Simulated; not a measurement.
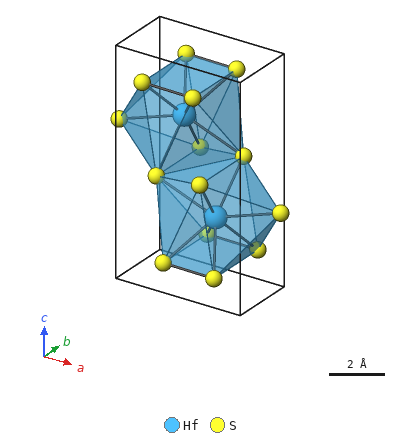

Figure 1. The input geometry (polyhedral view of the cell of the calculation, seen slightly off an axis; polyhedra are completed across the faces of the cell). An atom can appear more than once, as a periodic image.

## HfS$_{3}$: band-structure calculation

HfS$_{3}$ (P2₁/m, 8 atoms in the cell), computed with DFT, PBE with spin-orbit coupling, plane waves, PAW.

The structure derives from a Materials Project entry. The geometry comes from this level: r2scan-rvv10. Figures and captions count atoms from 1; the log counts them from 0 in places.

**The input**
```yaml
crystal:
  lattice:
    - [5.1035874066, 0.0, 0.0101814469]
    - [0.0, 3.597207184, 0.0]
    - [-1.1803782891, 0.0, 8.9067317447]
  atoms:
    - { symbol: Hf, position: [0.2850505078, 0.75, 0.6547319474] }
    - { symbol: Hf, position: [0.7149494922, 0.25, 0.3452680526] }
    - { symbol: S, position: [0.8767473849, 0.75, 0.1699147584] }
    - { symbol: S, position: [0.1232526151, 0.25, 0.8300852416] }
    - { symbol: S, position: [0.2376784883, 0.25, 0.4466781014] }
    - { symbol: S, position: [0.7623215117, 0.75, 0.5533218986] }
    - { symbol: S, position: [0.5301971842, 0.25, 0.8276407081] }
    - { symbol: S, position: [0.4698028158, 0.75, 0.1723592919] }
kpoints:
  mp_grid: { grid: [6, 8, 4] }
  band_path:
    path:
      - [0.0, 0.0, 0.0]
      - [0.0, 0.5, 0.0]
      - [0.0, 0.5, 0.5]
      - [0.0, 0.0, 0.5]
      - [-0.5, 0.0, 0.5]
      - [-0.5, 0.5, 0.5]
      - [-0.5, 0.5, 0.0]
      - [-0.5, 0.0, 0.0]
      - [0.205729, 0.0, -0.049479]
      - [0.0, 0.0, 0.25]
    npoints: 1
hamiltonian:
  xc: pbe
scf:
  occupations: { method: fermi_dirac, width: 0.02 }
  n_extra_bands: 12
magnetization:
  noncollinear: true
  spin_orbit: true
output:
  forces: true
  stress: true
  eigenvalues: true
```

Machine: 4 threads of AMD EPYC (Zen 4), 64 GiB of memory available, shared host.

Launched with:
```bash
dft run input.yaml --threads 4 --pin off --max-ram 5529MiB --backend cpu --events-out ev --progress --plain --runs-dir out
```

**What the program printed**
```
scf.n_extra_bands = 12 over 88 filled bands (N_el = 88.0): the run solves 100 bands
Engine: dft, x86_64-unknown-linux-gnu
Pseudopotentials: kind: paw_fr
Pseudopotential: Hf, paw_fr, valence charge 26, recommended cutoff 420 eV (normal), Hf.paw#standard-fr
Pseudopotential: S, paw_fr, valence charge 6, recommended cutoff 420 eV (normal), S.paw#standard-fr
Functional definition: PBE
  parameter kappa = 0.804
  parameter beta = 0.06672455060314922
  exchange = pbe_x(kappa = kappa, mu = beta*pi^2/3)
  correlation = pbe_c(beta = beta)
non-collinear run that drives no moment, with spin-orbit: no starting moment large enough to seed its density (crystal.atoms[].spin), no starting occupations that ask for one, no magnetisation constraint and no magnetic field, so the semilocal B_xc is pinned to zero
Crystal: 8 atoms, lattice volume = 163.559 Å³
Basis set: ecut = 420 eV, 3193 PW (Γ), exchange–correlation on 72×50×128 points (8 copies of the dense FFT grid, shifted against one another)
Bands: 100, of which v1, the nominal top of the filled ones, is band 88 counted from 1 (87 counted from 0)
Symmetry: 4 space group operations + 4 with time reversal
Magnetic group: BNS 11.51 (UNI 58), of the structure as read, at distance tolerance 5.5e-5 Å
k-points: 70 of 192
Projection manifold: j_resolved (fully-relativistic pseudo-atomic orbitals)
Non-local potential: Hf, projectors of the file, l = 0: 3, l = 1: 4, l = 2: 4, l = 3: 6
Non-local potential: S, projectors of the file, l = 0: 2, l = 1: 4, l = 2: 4
PAW form: soft (Blöchl's): semilocal exchange-correlation on the pseudo side does not see the compensation charge
PAW one-centre angular grid: Hf, 590 points (default); XC on 64 Gauss nodes
PAW one-centre angular grid: S, 110 points (default); XC on 64 Gauss nodes
Initial density: superposition of atomic densities (chi_scale 0.1, normalization cell, long waves kept (reshape's long-wave potential 0.80 eV rms))
Initial wavefunctions: pseudopotential atomic-orbital guess
Functional: x = pbe(κ = 0.804, μ = 0.2195149727645171), c = pbe(β = 0.06672455060314922)
SCF iter   1: F=—  HF=-36914.599595 eV  |F-HF|=—  |Δ(HF+E_count)|=         —  Δρ=1.09e-1  dr2=1.11e2  dr2_m=0.00e0 (ungated)  ethr=3.10e-3  |M|=0.00e0 ∫|m|=0.00e0 μB  |m|>n=0.0e0 m-floor=0.0e0 τ_xc=0.0e0  β_m=0.30  ⟨swp⟩=6.7  Hψ=15913  notcnv=0
preconditioner: auto → Kerker (q_TF=auto, 2.461 Å⁻¹)  [metal: Δε(μ)=0.007 eV  Ē_g=11.635 eV  σ=0.020 eV  W_gap=0.09  n_scr=40 (ndim 8)  ℏωp=24.6 eV  f_vac=0.018  D(μ)=2.40/eV (n_scr^D=10)]
spin=Noncollinear: Kerker preconditioning applied to the charge; magnetization (m_x, m_y, m_z) channels mix plain (no charge-response kernel on spin).
SCF iter   2: F=—  HF=-36907.187905 eV  |F-HF|=—  |Δ(HF+E_count)|=    7.41e0  Δρ=5.59e-2  dr2=3.70e1  dr2_m=0.00e0 (ungated)  ethr=3.10e-3  |M|=0.00e0 ∫|m|=0.00e0 μB  |m|>n=0.0e0 m-floor=0.0e0 τ_xc=0.0e0  β_m=0.43  ⟨swp⟩=3.0  Hψ=7465  notcnv=0  defer=288
SCF iter   3: F=—  HF=-36903.504439 eV  |F-HF|=—  |Δ(HF+E_count)|=    3.68e0  Δρ=2.60e-2  dr2=9.83e0  dr2_m=0.00e0 (ungated)  ethr=3.10e-3  |M|=0.00e0 ∫|m|=0.00e0 μB  |m|>n=0.0e0 m-floor=0.0e0 τ_xc=0.0e0  β_m=0.46  ⟨swp⟩=3.4  Hψ=7677  notcnv=0  defer=342
SCF iter   4: F=—  HF=-36902.331889 eV  |F-HF|=—  |Δ(HF+E_count)|=    1.17e0  Δρ=1.50e-2  dr2=2.62e0  dr2_m=0.00e0 (ungated)  ethr=3.10e-3  |M|=0.00e0 ∫|m|=0.00e0 μB  |m|>n=0.0e0 m-floor=0.0e0 τ_xc=0.0e0  β_m=0.60  ⟨swp⟩=3.4  Hψ=5975  notcnv=0  defer=396
SCF iter   5: F=—  HF=-36901.873170 eV  |F-HF|=—  |Δ(HF+E_count)|=   4.59e-1  Δρ=9.96e-3  dr2=4.43e-1  dr2_m=0.00e0 (ungated)  ethr=2.97e-3  |M|=0.00e0 ∫|m|=0.00e0 μB  |m|>n=0.0e0 m-floor=0.0e0 τ_xc=0.0e0  β_m=0.80  ⟨swp⟩=3.2  Hψ=4902  notcnv=0  defer=424
SCF iter   6: F=—  HF=-36901.809792 eV  |F-HF|=—  |Δ(HF+E_count)|=   6.34e-2  Δρ=3.94e-3  dr2=1.43e-1  dr2_m=0.00e0 (ungated)  ethr=5.04e-4  |M|=0.00e0 ∫|m|=0.00e0 μB  |m|>n=0.0e0 m-floor=0.0e0 τ_xc=0.0e0  β_m=0.90  ⟨swp⟩=3.2  Hψ=5695  notcnv=0  defer=436
SCF iter   7: F=—  HF=-36901.804069 eV  |F-HF|=—  |Δ(HF+E_count)|=   5.72e-3  Δρ=1.81e-3  dr2=2.53e-2  dr2_m=0.00e0 (ungated)  ethr=1.62e-4  |M|=0.00e0 ∫|m|=0.00e0 μB  |m|>n=0.0e0 m-floor=0.0e0 τ_xc=0.0e0  β_m=0.95  ⟨swp⟩=2.8  Hψ=4203  notcnv=0  defer=436
SCF iter   8: F=—  HF=-36901.802173 eV  |F-HF|=—  |Δ(HF+E_count)|=   1.90e-3  Δρ=7.65e-4  dr2=2.93e-3  dr2_m=0.00e0 (ungated)  ethr=2.88e-5  |M|=0.00e0 ∫|m|=0.00e0 μB  |m|>n=0.0e0 m-floor=0.0e0 τ_xc=0.0e0  β_m=0.98  ⟨swp⟩=3.1  Hψ=4547  notcnv=0  defer=436
SCF iter   9: F=—  HF=-36901.801981 eV  |F-HF|=—  |Δ(HF+E_count)|=   1.92e-4  Δρ=2.06e-4  dr2=1.94e-4  dr2_m=0.00e0 (ungated)  ethr=3.32e-6  |M|=0.00e0 ∫|m|=0.00e0 μB  |m|>n=0.0e0 m-floor=0.0e0 τ_xc=0.0e0  β_m=0.99  ⟨swp⟩=2.6  Hψ=6105  notcnv=0  defer=436
SCF iter  10: F=—  HF=-36901.801994 eV  |F-HF|=—  |Δ(HF+E_count)|=   1.37e-5  Δρ=6.93e-5  dr2=1.56e-5  dr2_m=0.00e0 (ungated)  ethr=2.21e-7  |M|=0.00e0 ∫|m|=0.00e0 μB  |m|>n=0.0e0 m-floor=0.0e0 τ_xc=0.0e0  β_m=0.99  ⟨swp⟩=2.0  Hψ=4457  notcnv=0  defer=436
SCF iter  11: F=—  HF=-36901.801974 eV  |F-HF|=—  |Δ(HF+E_count)|=   2.05e-5  Δρ=2.12e-5  dr2=1.53e-6  dr2_m=0.00e0 (ungated)  ethr=1.78e-8  |M|=0.00e0 ∫|m|=0.00e0 μB  |m|>n=0.0e0 m-floor=0.0e0 τ_xc=0.0e0  β_m=1.00  ⟨swp⟩=2.1  Hψ=5355  notcnv=0  defer=436
SCF iter  12: F=—  HF=-36901.801975 eV  |F-HF|=—  |Δ(HF+E_count)|=   9.29e-7  Δρ=7.22e-6  dr2=1.96e-7  dr2_m=0.00e0 (ungated)  ethr=1.74e-9  |M|=0.00e0 ∫|m|=0.00e0 μB  |m|>n=0.0e0 m-floor=0.0e0 τ_xc=0.0e0  β_m=1.00  ⟨swp⟩=2.1  Hψ=5492  notcnv=0  defer=436
SCF iter  13: F=-36901.801975 eV  HF=-36901.801975 eV  |F-HF|=2.99e-8  |Δ(HF+E_count)|=   6.71e-8  Δρ=2.81e-6  dr2=3.15e-8  dr2_m=0.00e0 (ungated)  ethr=1.14e-10  |M|=0.00e0 ∫|m|=0.00e0 μB  |m|>n=0.0e0 m-floor=0.0e0 τ_xc=0.0e0  ⟨swp⟩=12.4  Hψ=17506  notcnv=0
SCF 1 converged in 13 iterations: F = -36901.801975 eV  dr2 = 3.15e-8
  greatest PAW one-centre occupation: 0.998 electrons in one spin orbital (limit 2), on the Hf atom at site 1 (counted from 0), in its partial waves of l = 0
```

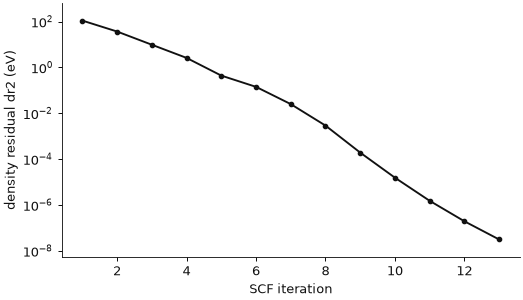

Figure 2. Convergence of the self-consistent field: density residual dr2 against the SCF iteration. The residual falls at every step.

```
NSCF: frozen V_eff on 10 k-points
SCF converged after 13 iterations
Magnetization: |M| = 0.0000 μB,  M = (+0.0000, +0.0000, +0.0000) μB
Absolute magnetization: 0.0000 μB (∫|m|)
  site 0: m = (+0.0000, +0.0000, +0.0000) μB, |m| = 0.0000 μB  (R = 1.07 Å)
  site 1: m = (+0.0000, +0.0000, +0.0000) μB, |m| = 0.0000 μB  (R = 1.07 Å)
  site 2: m = (+0.0000, +0.0000, +0.0000) μB, |m| = 0.0000 μB  (R = 0.86 Å)
  site 3: m = (+0.0000, +0.0000, +0.0000) μB, |m| = 0.0000 μB  (R = 0.86 Å)
  site 4: m = (+0.0000, +0.0000, +0.0000) μB, |m| = 0.0000 μB  (R = 1.07 Å)
  site 5: m = (+0.0000, +0.0000, +0.0000) μB, |m| = 0.0000 μB  (R = 1.07 Å)
  site 6: m = (+0.0000, +0.0000, +0.0000) μB, |m| = 0.0000 μB  (R = 0.86 Å)
  site 7: m = (+0.0000, +0.0000, +0.0000) μB, |m| = 0.0000 μB  (R = 0.86 Å)
Free energy (F): -36901.801975 eV
Harris-Foulkes:  -36901.801975 eV  (|F-HF|=2.99e-8)
Internal energy: -36901.801975 eV  (E = F + TS)
E sigma→0 (E₀):  -36901.801975 eV
Fermi energy:    9.727933 eV
--- Per-component energies (eV) ---
  E_band       = -367.316206
  E_kinetic    = 1486.613924
  E_local      = -17572.685420  (includes V_loc(G=0)·N_el)
  E_nonlocal   = -2319.309078
  E_hartree    = 8136.153035
  E_xc         = -1182.737142
  E_vxc        = -1057.990151  (∫ρ·V_xc dr)
  E_paw        = -17491.286568  (= ΣΔE_a)
  E_vpaw       = 2823.754096  (= ΣTr[D̂ρ^β])
  E_aug_tail   = 0.000007  (compensation charges beyond the density's cutoff)
  E_ewald      = -7958.550732
  E_smearing   = -0.000000  (= −TS)
  E_closure    = -0.000000  (closes the sum)
  Σ components = -36901.801975   (vs F -36901.801975, Δ=0.00e0)
--- Forces (eV/Å), atoms counted from 1 ---
  atom   1  Hf    -0.00176664     0.00000000    -0.02880798
  atom   2  Hf     0.00176664     0.00000000     0.02880798
  atom   3  S      0.23348634     0.00000000    -0.00838892
  atom   4  S     -0.23348634     0.00000000     0.00838892
  atom   5  S      0.00127229     0.00000000    -0.07790598
  atom   6  S     -0.00127229     0.00000000     0.07790598
  atom   7  S      0.22895533     0.00000000     0.00641411
  atom   8  S     -0.22895533     0.00000000    -0.00641411
  max |Σ_I F_I| component: 8.33e-17 eV/Å
--- Stress (GPa, compression-positive) ---
        2.395659       0.000000       0.030653
        0.000000       1.863106       0.000000
        0.030653       0.000000       2.259274
  P = ⅓ Tr σ = 2.1727 GPa (21.727 kbar)
--- Band table (eV; the first three rows and the last of 70) ---
  k-point 0: bands = ["-52.3967", "-52.3967", "-52.3959", "-52.3959", "-26.7386", "-26.7386", "-26.7306", "-26.7306", "-19.0971", "-19.0971", "-19.0658", "-19.0658", "-18.9744", "-18.9744", "-18.9540", "-18.9540", "-6.0293", "-6.0293", "-5.7076", "-5.7076", "-3.6040", "-3.6040", "-3.3406", "-3.3406", "-3.3126", "-3.3126", "-3.2987", "-3.2987", "-3.2924", "-3.2924", "-3.2882", "-3.2882", "-3.2844", "-3.2844", "-2.2760", "-2.2760", "-1.5991", "-1.5991", "-1.5981", "-1.5981", "-1.5733", "-1.5733", "-1.5693", "-1.5693", "-1.5655", "-1.5655", "-1.5599", "-1.5599", "-1.5445", "-1.5445", "-1.4965", "-1.4965", "-0.9091", "-0.9091", "-0.8825", "-0.8825", "3.2616", "3.2616", "3.6086", "3.6086", "4.3002", "4.3002", "4.5736", "4.5736", "4.7082", "4.7082", "5.6350", "5.6350", "5.8186", "5.8186", "6.6946", "6.6946", "7.1012", "7.1012", "8.0757", "8.0757", "8.5397", "8.5397", "8.6491", "8.6491", "8.7514", "8.7514", "8.8642", "8.8642", "9.0375", "9.0375", "9.1544", "9.1544", "10.3083", "10.3083", "10.9961", "10.9961", "12.9157", "12.9157", "12.9411", "12.9411", "13.3359", "13.3359", "13.5461", "13.5461"]
  k-point 1: bands = ["-52.3967", "-52.3967", "-52.3959", "-52.3959", "-26.7386", "-26.7386", "-26.7306", "-26.7306", "-19.0971", "-19.0971", "-19.0658", "-19.0658", "-18.9744", "-18.9744", "-18.9540", "-18.9540", "-5.9903", "-5.9903", "-5.7572", "-5.7572", "-3.5920", "-3.5920", "-3.3414", "-3.3414", "-3.3126", "-3.3126", "-3.2981", "-3.2981", "-3.2884", "-3.2884", "-3.2880", "-3.2880", "-3.2839", "-3.2839", "-2.2759", "-2.2759", "-1.6001", "-1.6001", "-1.5965", "-1.5965", "-1.5727", "-1.5727", "-1.5695", "-1.5695", "-1.5653", "-1.5653", "-1.5602", "-1.5602", "-1.5445", "-1.5445", "-1.4969", "-1.4969", "-0.9109", "-0.9109", "-0.8806", "-0.8806", "3.3044", "3.3044", "3.6203", "3.6203", "3.8635", "3.8635", "4.5941", "4.5941", "5.1785", "5.1785", "5.6441", "5.6441", "5.7996", "5.7996", "6.7565", "6.7565", "7.1313", "7.1313", "7.8811", "7.8811", "8.4349", "8.4349", "8.7106", "8.7106", "8.7875", "8.7875", "8.8570", "8.8570", "9.0023", "9.0023", "9.1295", "9.1295", "10.2807", "10.2807", "11.0235", "11.0235", "12.9003", "12.9003", "12.9540", "12.9540", "13.3550", "13.3550", "13.4991", "13.4991"]
  k-point 2: bands = ["-52.3967", "-52.3967", "-52.3959", "-52.3959", "-26.7386", "-26.7386", "-26.7306", "-26.7306", "-19.0970", "-19.0970", "-19.0659", "-19.0659", "-18.9744", "-18.9744", "-18.9540", "-18.9540", "-5.9178", "-5.9178", "-5.8402", "-5.8402", "-3.5806", "-3.5806", "-3.3421", "-3.3421", "-3.3126", "-3.3126", "-3.2979", "-3.2979", "-3.2882", "-3.2882", "-3.2856", "-3.2856", "-3.2810", "-3.2810", "-2.2759", "-2.2759", "-1.6005", "-1.6005", "-1.5954", "-1.5954", "-1.5720", "-1.5720", "-1.5698", "-1.5698", "-1.5650", "-1.5650", "-1.5606", "-1.5606", "-1.5444", "-1.5444", "-1.4972", "-1.4972", "-0.9125", "-0.9125", "-0.8789", "-0.8789", "3.4595", "3.4595", "3.4947", "3.4947", "3.6442", "3.6442", "4.5950", "4.5950", "5.4820", "5.4820", "5.6555", "5.6555", "5.7785", "5.7785", "6.8994", "6.8994", "7.1715", "7.1715", "7.5612", "7.5612", "8.4168", "8.4168", "8.7219", "8.7219", "8.8090", "8.8090", "8.8468", "8.8468", "8.9688", "8.9688", "9.1121", "9.1121", "10.2681", "10.2681", "11.0351", "11.0351", "12.8888", "12.8888", "12.9648", "12.9648", "13.4063", "13.4063", "13.4380", "13.4380"]
  k-point 69: bands = ["-52.3924", "-52.3924", "-52.3924", "-52.3924", "-26.7557", "-26.7557", "-26.7557", "-26.7557", "-19.1613", "-19.1613", "-19.1613", "-19.1613", "-18.9890", "-18.9890", "-18.9890", "-18.9890", "-5.2892", "-5.2892", "-5.2892", "-5.2892", "-3.3466", "-3.3466", "-3.3466", "-3.3466", "-3.3064", "-3.3064", "-3.3064", "-3.3064", "-3.2912", "-3.2912", "-3.2912", "-3.2912", "-2.4965", "-2.4965", "-2.4965", "-2.4965", "-1.7286", "-1.7286", "-1.7286", "-1.7286", "-1.5910", "-1.5910", "-1.5910", "-1.5910", "-1.5572", "-1.5572", "-1.5572", "-1.5572", "-1.5172", "-1.5172", "-1.5172", "-1.5172", "-1.3586", "-1.3586", "-1.3586", "-1.3586", "3.6258", "3.6258", "3.6258", "3.6258", "5.1970", "5.1970", "5.1970", "5.1970", "5.7578", "5.7578", "5.7578", "5.7578", "5.9659", "5.9659", "5.9659", "5.9659", "6.2888", "6.2888", "6.2888", "6.2888", "7.1799", "7.1799", "7.1799", "7.1799", "7.6068", "7.6068", "7.6068", "7.6068", "8.0696", "8.0696", "8.0696", "8.0696", "10.8961", "10.8961", "10.8961", "10.8961", "12.7839", "12.7839", "12.7839", "12.7839", "13.1840", "13.1840", "13.1840", "13.1840"]
```

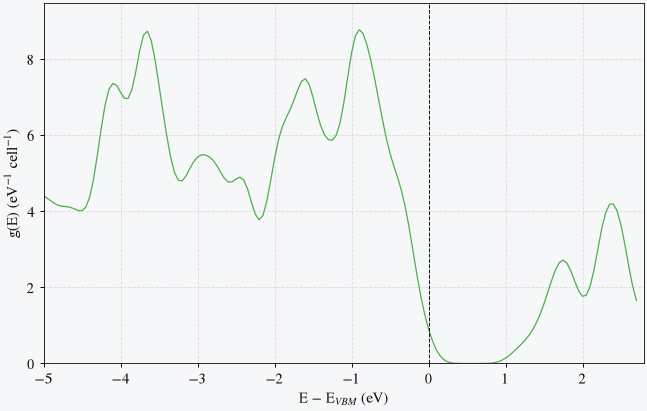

Figure 3. Density of states (the curve is built from the levels of the k mesh with Gaussians 0.3 eV wide, which also blur the band edges), with energies from the valence-band top. There is a gap of 1.09 eV on the k-point mesh. The curves stop near 2.2 eV above the Fermi level, where the computed bands end. Small ripples come from the finite k-point mesh.

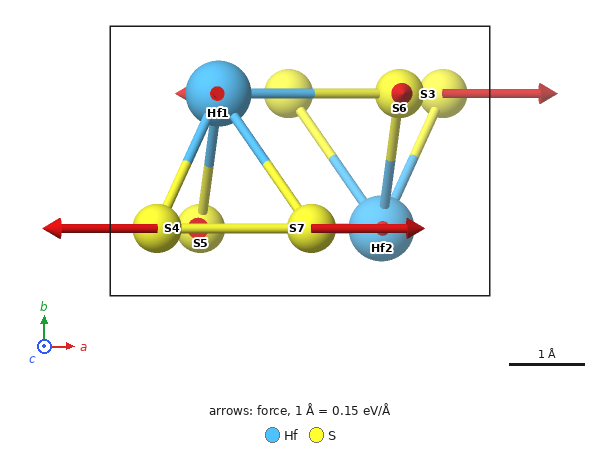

Figure 4. Forces on the atoms as red arrows (ball-and-stick view of the cell of the calculation, along the c axis; atoms are numbered from 1 in the order of the input). The largest act on S3, S4, S7, S8 (0.23 eV/Å); S5, S6 (0.08 eV/Å). The geometry is not a stationary point of this energy.

**Key numbers**

| quantity | value |
| --- | --- |
| outcome | converged |
| space group (tolerance 0.01 Å) | P2₁/m (11) |
| electrons treated | 88 |
| free energy | −36901.8020 eV |
| Fermi energy | 9.728 eV |
| gap on the k-point mesh | 1.09 eV |
| net moment of the cell | 0.00 μB |
| integrated absolute moment | 0.00 μB |
| pressure | 2.17 GPa |
| largest force (length of the vector) | 0.234 eV/Å |
| wall time | 65 s (CPU time 3.9 min) |
| peak memory | 2.3 GiB |
